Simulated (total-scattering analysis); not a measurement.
# Structure factor of amorphous Pd

Amorphous Pd at 300 K, in a periodic box of 800 atoms; classical molecular dynamics, EAM universal-3 functions (Foiles, Baskes and Daw, Phys. Rev. B 33, 7983 (1986)). The density is 11.69 g/cm³. All curves are averages over 8.0 ps. How it was made: 800 atoms placed at random at 10.5 g/cm³, melted at 2470 K for 8 ps, cooled at 100 K/ps. So fast a quench leaves no time for crystals.

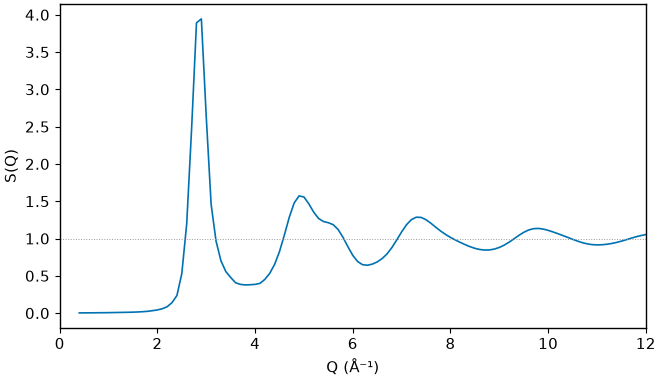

The highest peak, about 4.1, stands at 2.85 Å⁻¹. With a single element every pair has the same weight, so X-rays and neutrons give the same S(Q). The nearest neighbours lie 2.69 Å apart. Further peaks follow at 4.9 and 7.3 Å⁻¹, lower and lower as S(Q) settles to 1. Beyond 6 Å⁻¹ the maxima of the curve follow one another every 2.44 Å⁻¹ or so. Such a ripple comes from one sharp distance of about 2π/2.44 = 2.6 Å: the nearest Pd–Pd pairs, 2.69 Å apart.

Values given without a source come from calculations.

The run (LAMMPS, dynamics of 35439 steps in all, Pd, 800 atoms) took 32 s on 1 thread of Arm Neoverse V1, shared host.
